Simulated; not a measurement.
# Pt_Li (+1) in a 54-atom cell of LiF (Fm-3m), part 2 of 2

Wanted: the geometry of Pt_Li at charge +1 in LiF (Fm-3m), and the states that it brings. We take a cell of 54 host atoms with 1 Li taken out and 1 Pt put in.

Plane-wave PAW DFT, PBEsol; relaxation and single points of a defect supercell at fixed charge in a uniform background.

So far: Set-up; Relaxing the atoms, PBEsol.

## Step 3: Single point

Level of this step: plane-wave PAW DFT, PBEsol; single point of a charged defect supercell on the structure relaxed with PBEsol; PAW set soft_1.

Defect states can disperse in a cell of this size, so the energy is taken again at a 2×2×2 shifted mesh, on the relaxed structure. This run also reports how far each state near the gap is spread, and the spin density at the nuclei.

The sampling is now a 2×2×2 shifted mesh.

qp1_M2.point/input.yaml

```yaml
crystal:
  checkpoint: "../qp1_M2.relax.run"
  host: checkpoint
total_charge: 1
basis:
  ecutwfc: 420
  xc_grid: 2
hamiltonian:
  xc: pbesol
  pseudopotentials: { kind: paw, paw: { folder: soft_1 }, xc_functional: pbe }
kpoints:
  mp_grid: { grid: [2, 2, 2], shift: [0.5, 0.5, 0.5] }
magnetization:
  spin_polarized: true
  initial_magnetization: 2
  spin_locking: { lock_magnetization: hard }
scf:
  occupations: { method: fermi_dirac, width: 0.01 }
  max_iter: 100
output:
  forces: true
  eigenvalues: true
  charged_corrections:
    epsilon: 2.09
    static_epsilon: 9.46
    defect_position: [0.666667, 0.666667, 0.333333]
  eigenstates: { localisation: true }
  populations: true
  efg: {}
  band_densities: [{ bands: [v1, v1] }, { bands: [c1, c1] }]
  write_density: true
  write_potential: true
  volumetric_format: npy
checkpoint:
  read: "../qp1_M2.relax.run"
  write: "../qp1_M2.point.run"
  compress: false
  write_wavefunctions: false
  write_every: 100000
```

Command:

```console
> dft run input.yaml --threads 4 --pin off --max-ram 7536MiB --backend cpu --events-out ev --progress --plain --runs-dir out
```

Numbers of over 12 decimals in the logs are rounded to 6 here.

Output:

```text
[...]
crystal.checkpoint: the structure is that of <dir>, a `relax` run, at its step 5: its result, under pbesol at a charge of 1 e; 54 atoms read, 0 with a starting moment; crystal.structure_sha256 for this input is
Pt: output.efg is read without spin–orbit coupling, which moves field gradients at and beside such atoms by some per cent and up to a factor of two; PAW files take it under magnetization.noncollinear and magnetization.spin_orbit
[...]
Crystal: 54 atoms, lattice volume = 434.138 Å³
Basis set: ecut = 420 eV, 8441 PW (Γ), exchange–correlation on 120×120×120 points (8 copies of the dense FFT grid, shifted against one another)
Bands: 197, of which v1, the nominal top of the filled ones, is band 142 counted from 1 (141 counted from 0)
Symmetry: 1 space group operations
[...]
k-points: 4 of 8 (time reversal used)
[...]
Stability of the state it starts from, as read at its close in the collinear treatment: not read negative (Ritz values of 1 − χ₀K, real part plus size of imaginary part, from 1.1 to 1.2, by its mixing steps under no symmetry); [...]
Starting moments: Σ|m| = 2 μB on 54 of 54 sites; this step starts from the density that it was given
[...]
iter 1 solved again at ethr=6.86e-7 eV; its pass at ethr=3.10e-3 eV (dr2=1.95e-3 eV) is discarded
[...]
SCF iter   6: F=-39356.399483 eV  HF=-39356.399483 eV  |F-HF|=8.11e-9  |Δ(HF+E_count)|=   1.49e-7  Δρ=1.89e-6 (↑1.82e-6 ↓1.89e-6)  dr2=2.93e-8  dr2_m=1.04e-9  M=2.000 μB ∫|m|=2.085 μB  ethr=3.52e-11  ⟨swp⟩=15.9  Hψ=9961  notcnv=0
SCF 1 converged in 6 iterations: F = -39356.399483 eV  dr2 = 2.93e-8
[...]
SCF converged after 6 iterations
[...]
Magnetization: 2.0000 μB (143.0000 up, 141.0000 down)
Absolute magnetization: 2.0853 μB (∫|ρ↑−ρ↓|, with the PAW one-centre terms)
[...]
Per-site moments (μB) at R_I (Å): [(0.00174876, 0.786683), (0.000960016, 0.799830), (-8.411190139413504e-6, 0.825702), [... 51 left out ...]
Free energy (F): -39356.399483 eV
[...]
Internal energy: -39356.399483 eV  (E = F + TS)
E sigma→0 (E₀):  -39356.399483 eV
Fermi energy:    5.589510 (↑ 6.699071, ↓ 5.038073) eV
[...]
--- Forces (eV/Å), atoms counted from 1 ---
  atom   1  Li     0.00059037     0.00055525     0.00259402
  atom   2  F     -0.00233568    -0.00290457     0.00053519
  [... 6 atoms left out ...]
  atom   9  Li     0.00151917    -0.00067360    -0.00018561
  [... 18 atoms left out ...]
  atom  28  F      0.00071088     0.00051858    -0.00178965
  [... 3 atoms left out ...]
  atom  32  F      0.00063666    -0.00161645     0.00071959
  [... 1 atom left out ...]
  atom  34  F      0.00225046    -0.00041357    -0.00090609
  [... 9 atoms left out ...]
  atom  44  F     -0.00222408     0.00002445     0.00098997
  [... 1 atom left out ...]
  atom  46  F     -0.00070483     0.00117509    -0.00077847
  atom  47  Li     0.00007004    -0.00098783     0.00185542
  [... 2 atoms left out ...]
  atom  50  F     -0.00072179    -0.00037050     0.00177317
  atom  51  Pt    -0.00005473     0.00037235     0.00037339
  [... 1 atom left out ...]
  atom  53  Li    -0.00047602    -0.00048035    -0.00007242
  [... 1 atom left out ...]
  max |Σ_I F_I| component: 4.93e-7 eV/Å
--- PAW observables at the nuclei: V_zz in 10²¹ V/m², potentials from the cell's mean, atoms counted from 1 ---
  [... 16 lines on atoms farther from the defect left out ...]
  atom   9  Li V_zz =    +0.076760   η = 0.1469   by run symmetry: allowed
            electrostatic potential = -167.636469 V   contact ρ = 93.000658 e/Å³   contact ρ_s (e/Å³): all electrons -0.001486, valence -0.001489
  [... 36 lines on atoms farther from the defect left out ...]
  atom  28  F  V_zz =    +8.750015   η = 0.0003   by run symmetry: allowed
[...]
atom  32  F  V_zz =    +8.749603   η = 0.0004   by run symmetry: allowed
[...]
atom  34  F  V_zz =    +8.749947   η = 0.0003   by run symmetry: allowed
[...]
atom  44  F  V_zz =    +8.749791   η = 0.0003   by run symmetry: allowed
[...]
atom  46  F  V_zz =    +8.750179   η = 0.0003   by run symmetry: allowed
[...]
atom  47  Li V_zz =    +0.076735   η = 0.1443   by run symmetry: allowed
[...]
atom  50  F  V_zz =    +8.748963   η = 0.0003   by run symmetry: allowed
[...]
atom  51  Pt V_zz =    -0.003197   η = 0.9170   by run symmetry: allowed
[...]
atom  53  Li V_zz =    +0.076863   η = 0.1448   by run symmetry: allowed
[...]
--- Charged-cell corrections in eV (Makov–Payne, q = +1.000 e, ε = 2.090 of the electrons, 9.460 with the ions) ---
[...]
E_corr1          = +1.314032  (monopole, q²α_M/2εL)
  F Makov-Payne    = n/a  (the rows are of the electrons' constant alone; dft place-levels tells what screens the charge)
[...]
--- Band table (eV; the first three rows and the last of 8) ---
[...]
[... further k-points left out ...]
--- Löwdin populations: 54 sites ---
  site symbol       q [e]    m [muB]
     0     Li      2.2169     0.0009
     1      F      7.7181     0.0009
  [... 6 atoms left out ...]
     8     Li      2.2233    -0.0004
  [... 18 atoms left out ...]
    27      F      7.6169     0.0898
  [... 3 atoms left out ...]
    31      F      7.6169     0.0897
  [... 1 atom left out ...]
    33      F      7.6169     0.0897
  [... 9 atoms left out ...]
    43      F      7.6169     0.0897
  [... 1 atom left out ...]
    45      F      7.6169     0.0898
    46     Li      2.2233    -0.0004
  [... 2 atoms left out ...]
    49      F      7.6169     0.0897
    50     Pt     16.9417     1.4425
  [... 1 atom left out ...]
    52     Li      2.2233    -0.0004
  [... 1 atom left out ...]
  spilling = 0.005566 (of n_electrons = 284.000000)
--- Band densities, each state counted as filled ---
  window                                       electrons  max residual (eV)  cut levels
  bands: [v1, v1]                    1.000000 + 1.000000             2.0e-4           2
  bands: [c1, c1]                    1.000000 + 1.000000             2.0e-4           2
```

Wall time 58 s (4 threads of Arm Neoverse V1, shared host); peak memory 2.1 GiB; 3.7 min of CPU time.

In the SCF lines HF is the Harris–Foulkes energy and dr2 the Hartree energy of the density residual, in eV; the loop may stop once dr2 is under the threshold and the program's other checks hold. Hψ counts applications of the Hamiltonian.

Under PBEsol at a 2×2×2 shifted mesh the largest force component on this structure is 0.00 eV/Å.

States next to the filling edge at the first k-point, on the run's own zero (eigenstates.tsv). The participation number counts the atoms that a state is spread over, of 54; bands count from 0.

```
spin  band  energy (eV)  occupation  participation  largest share on  share
down   135        1.698        1.00           17.0               F42   0.08
down   136        1.774        1.00           23.1               F52   0.06
down   137        1.774        1.00           23.1               F26   0.06
down   138        3.820        1.00            1.8              Pt51   0.74
down   139        3.821        1.00            1.8              Pt51   0.74
down   140        3.821        1.00            1.8              Pt51   0.74
down   141        6.255        0.00            2.1              Pt51   0.67
down   142        6.255        0.00            2.1              Pt51   0.67
down   143        8.726        0.00            8.6              Pt51   0.29
down   144       11.615        0.00           50.6              Pt51   0.04
down   145       12.073        0.00           46.1              Pt51   0.06
  up   137        1.768        1.00           22.4               F26   0.06
  up   138        3.299        1.00            1.9              Pt51   0.72
  up   139        3.301        1.00            1.9              Pt51   0.72
  up   140        3.301        1.00            1.9              Pt51   0.72
  up   141        4.950        1.00            2.4              Pt51   0.62
  up   142        4.950        1.00            2.4              Pt51   0.62
  up   143        8.432        0.00            7.8              Pt51   0.30
  up   144       11.585        0.00           50.4              Pt51   0.04
  up   145       12.041        0.00           45.6              Pt51   0.06
  up   146       12.131        0.00           25.1              Pt51   0.10
  up   147       12.132        0.00           25.1              Pt51   0.10
```

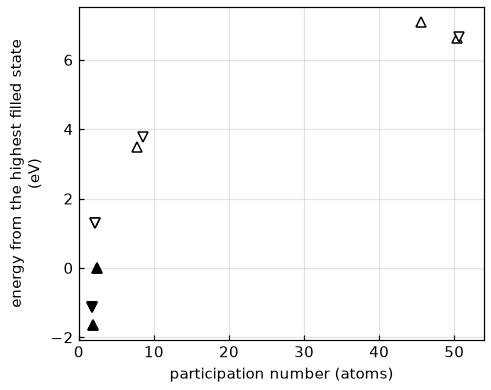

States next to the filling edge at the first k-point: energy against spread. Filled marks are occupied, open marks empty; triangles up and down are the spins.

Under PBEsol at the first k-point of a 2×2×2 shifted mesh, the highest filled state is spin up, spread over 2 of 54 atoms, and the lowest empty one, 1.30 eV above it, is spin down, spread over 2 of 54 atoms.

Löwdin populations of the atoms near the centre, and their excess over far atoms of the same element, which can also hold differences between inequivalent host sites (the log counts sites from 0):

```
atom  distance from the centre (Å)  electrons  excess
Pt51                          0.00     16.942       -
 F46                          2.15      7.617  -0.101
 F28                          2.16      7.617  -0.101
 F44                          2.16      7.617  -0.101
 F34                          2.16      7.617  -0.101
 F50                          2.16      7.617  -0.101
 F32                          2.16      7.617  -0.101
Li47                          2.93      2.223   0.006
```

The largest moments in the atoms' spheres: Pt51 1.23, F46 0.08, F34 0.08, F44 0.08, F28 0.08, F32 0.08 μB.

Contact couplings A = (2/3) μ0 ge μB gN μN ρs / (2S h), for each element's most abundant magnetic isotope:

```
atom  isotope  distance from the centre (Å)  contact spin density (e/Å³)  A (MHz)
Pt51    195Pt                          0.00                        -14.9  -1074.6
 F28      19F                          2.16                        0.759    236.6
 F50      19F                          2.16                        0.759    236.6
 F32      19F                          2.16                        0.759    236.6
 F34      19F                          2.16                        0.759    236.6
 F44      19F                          2.16                        0.759    236.6
 F46      19F                          2.15                        0.759    236.6
 F22      19F                          4.48                      0.00679      2.1
 F36      19F                          4.48                      0.00679      2.1
 F38      19F                          4.48                      0.00679      2.1
```

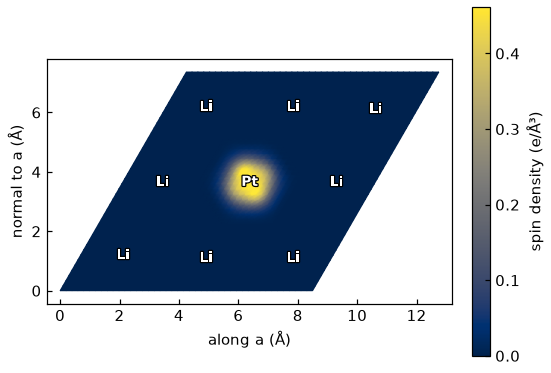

Spin density in the ac plane at fractional y = 0.667, through the centre, with atoms of Li and Pt within 0.45 Å of it.

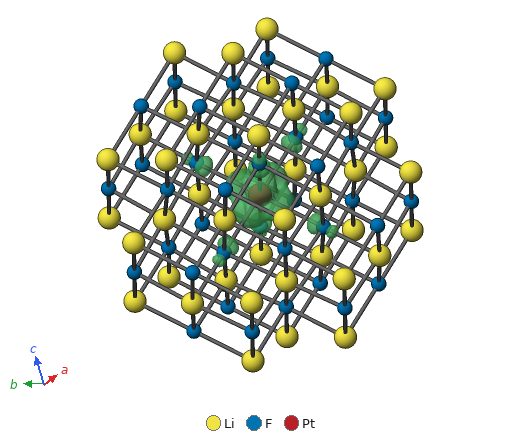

Surface of spin density = 0.13 e/Å³, which holds about 70 % of the integral of its size. Atoms within 5.5 Å of the centre are drawn.

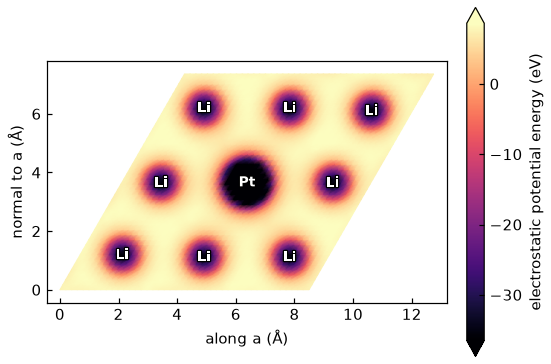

Electrostatic potential energy in the ac plane at fractional y = 0.667, through the centre, with atoms of Li and Pt within 0.45 Å of it. With pseudopotentials it is smooth inside the atoms' cores, unlike the true potential.

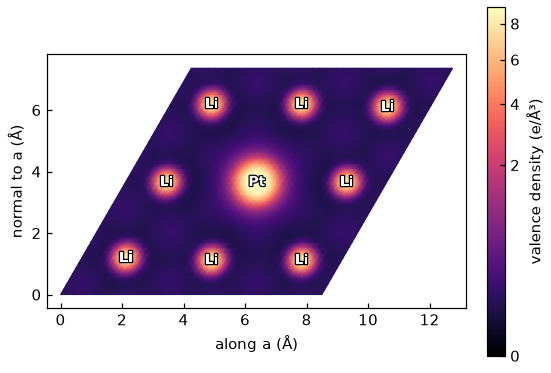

Valence density in the ac plane at fractional y = 0.667, through the centre, with atoms of Li and Pt within 0.45 Å of it. It is the smooth field of the valence electrons, not physical close to the nuclei. The colour scale is stretched toward low values.

From the caveats of place-levels on the PBEsol run of this state at a 2×2×2 shifted mesh, each cut to its opening words:

- charge +1 (2 μB): its alignment with the host at atomic sites is doubtful: the cell is too small to show whether the defect's potential has decayed: take a larger one

## Step 4: What came out

```yaml
charge: +1
total_moment: 2.00 μB, locked in the input
energy_gained_in_the_first_finished_relaxation_of_this_state_as_set_up: 2.35 eV, from the randomly displaced start
largest_displacement_from_the_ideal_sites: 0.15 Å
neighbours_of_pt51: F 2.16, F 2.16, F 2.16, F 2.16, F 2.16, F 2.16 Å
correction_by_place_levels_image_charge_and_alignment_pbesol: 1.09 eV
move_of_pt51_off_its_site: 0.00 Å
highest_filled_state_at_the_first_k_point: spin up, spread over 2 of 54 atoms
lowest_empty_state_at_the_first_k_point: 1.30 eV above it, spin down, spread over 2 of 54 atoms
largest_moment_in_an_atom_s_sphere: 1.23 μB on Pt51
largest_contact_hyperfine_coupling: -1075 MHz (195Pt, Pt51)
```

In words: At charge +1 the cell relaxes by 2.35 eV from its start (a figure that depends in part on that start) in its first finished relaxation; after the last one (PBEsol) atoms stand up to 0.15 Å from the ideal sites; at the first k-point the highest filled state is spread over 2 of 54 atoms and the lowest empty one lies 1.30 eV above it. place-levels (PBEsol) holds charge +1 at 2 μB (lowest) and 0 μB (0.01 eV over the lowest), and puts (+1/0) at 4.19 eV above the valence top, with a gap of 9.06 eV. The energy fell by 2.355 eV from the randomly displaced start; against the sites as typed, F28 ends farthest off, by 0.15 Å, once the mean shift is taken out. Against a neutral run at the same places, place-levels reads the difference in charge as narrow (0.98 Å where it is widest against the cell, wide from 1.20 Å); the carrier so read can be that of either run. Limits: the images are only 8.5 Å apart; PBEsol makes the gap too small and tends to spread out bound carriers; spin–orbit coupling, which can matter with heavy atoms, is left out.

[Logs are printed without paths, hosts, clocks, repeated set-up lines and the standing remarks that a program may print on its own settings, such as how far it seeks lower states.]

[Hosts, paths, dates, database ids (printed as entryN), source tags and the programs' standing remarks are cut or masked in the printed files.]

[A defect's name tells the site on which it was built; relaxed atoms can leave that site.]

[For some hosts the program warned that the k-mesh of the response run may be too coarse for force constants and the static dielectric constant; such warnings are not shown here.]
